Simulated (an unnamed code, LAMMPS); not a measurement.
**What do other settings change for glassy CaAl2Si6O16 (125 atoms)?**

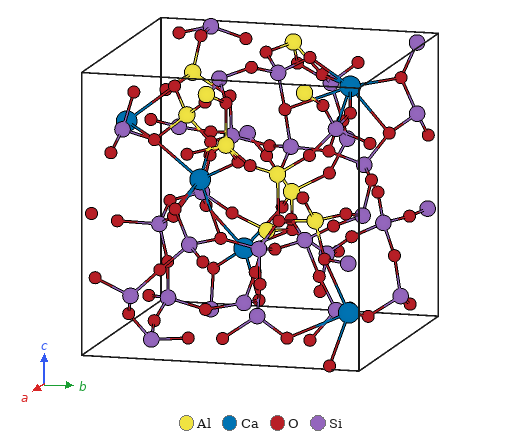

The cell (aluminium yellow, calcium blue, oxygen red, silicon purple). Bonds to atoms that aren't drawn are left out. Some periodic images of atoms are drawn too.

Density of this cell: 2.65 g/cm³. The cell holds 125 atoms: 10 Al, 5 Ca, 80 O and 30 Si. Cell: a = 11.753 Å, b = 11.753 Å, c = 11.753 Å, α = 90.0°, β = 90.0°, γ = 90.0°. 125 atoms (10 Al, 5 Ca, 80 O, 30 Si) placed at random at 2.61 g/cm³, melted at 4500 K for 20 ps at fixed volume with the Morse and Coulomb pair potential with partial charges (Pedone, Malavasi, Menziani, Cormack and Segre, J. Phys. Chem. B 110, 11780 (2006)). Quenched from 4500 K to 300 K at 10 K/ps and fixed volume, held 20 ps at zero pressure.

Geometry: as built.

Reference run: Kohn-Sham DFT, PBE, PAW (set soft_2), plane waves (unnamed code), cutoff 420 eV, Γ point, fixed occupations.

| Item | Value |
| --- | --- |
| r.m.s. force component | 1.221 eV/Å |
| pressure | 7.382 GPa |
| gap (highest filled to lowest empty level) | 3.451 eV |
| SCF cycles | 9 |
| time | 10 s on 8 threads of Intel Xeon 6975P-C (Granite Rapids), shared host |

Q: Estimate how much each variant changes the results, and its time and memory.
- norm-conserving potentials (1240 eV)
- functional HSE06
- cutoff 500 eV
- k-mesh 2×2×2
- scf.mixing.algorithm = "broyden", scf.mixing.beta = 0.2, scf.mixing.preconditioner = "local_kerker", scf.occupations.method = "cold" and scf.occupations.width = 0.05

Differences are against the plane-wave reference (Kohn-Sham DFT, PBE, PAW (set soft_2), plane waves), whose r.m.s. force component is 1.22 eV/Å. Energies are set beside the reference only for runs with its functional, potentials and electron count. The program adds a Pulay correction for the finite basis to its stress, so pressure follows the cutoff otherwise than in a code without one. Times are for 8 threads of Intel Xeon 6975P-C (Granite Rapids), shared host. The reference's time includes grids, which some other runs skip.

```tsv
run	Δ force, r.m.s. (meV/Å)	share of r.m.s. force (%)	Δ energy (meV/atom)	Δ pressure (GPa)	Δ gap (eV)	cycles	time	host memory (GiB)
reference	-	-	-	-	-	9	10 s	2.4
norm-conserving potentials (1240 eV)	16.2	1.33	-	0.055	0.0028	13	49 s	8.7
functional HSE06	160	13.1	-	-4.83	1.64	16	2.4 min	6.3
cutoff 500 eV	0.678	0.0556	-3.44	0.0197	0.001	9	12 s	3.1
k-mesh 2×2×2	1.31	0.108	-0.556	0.0081	-2.0e-4	9	95 s	12
scf.mixing.algorithm = "broyden", scf.mixing.beta = 0.2, scf.mixing.preconditioner = "local_kerker", scf.occupations.method = "cold" and scf.occupations.width = 0.05	0.028	0.0023	0	0	0	11	10 s	2.4
```

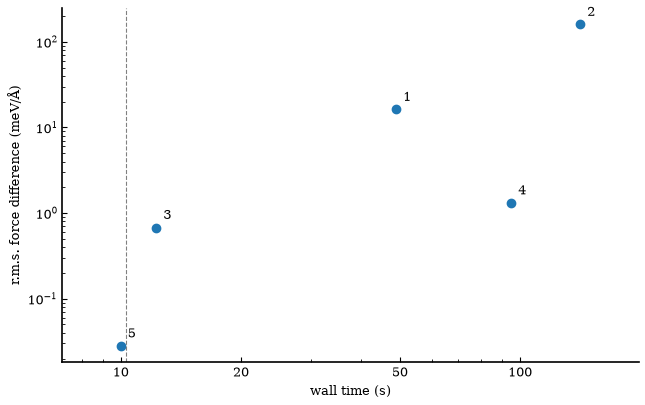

Force difference from the reference against wall time; the dashed line marks the reference's time. Points: 1 norm-conserving potentials (1240 eV); 2 functional HSE06; 3 cutoff 500 eV; 4 k-mesh 2×2×2; 5 scf.mixing.algorithm = "broyden", scf.mixing.beta = 0.2, scf.mixing.preconditioner = "local_kerker", scf.occupations.method = "cold" and scf.occupations.width = 0.05.

Among the changes of functional, dispersion, potentials or spin set against this reference, functional HSE06 moves the forces most, by 160 meV/Å r.m.s. (13 %). Among numerical settings the force difference runs from 0.028 meV/Å (scf.mixing.algorithm = "broyden", scf.mixing.beta = 0.2, scf.mixing.preconditioner = "local_kerker", scf.occupations.method = "cold" and scf.occupations.width = 0.05) to 1.3 meV/Å (k-mesh 2×2×2). The gap changes by +1.64 eV with HSE06. 

[Logs are printed without paths, hosts, clocks, repeated set-up lines and the standing remarks that a program may print on its own settings, such as how far it seeks lower states.]

[Hosts, paths, dates, database ids (printed as entryN), source tags and the programs' standing remarks are cut or masked in the printed files.]
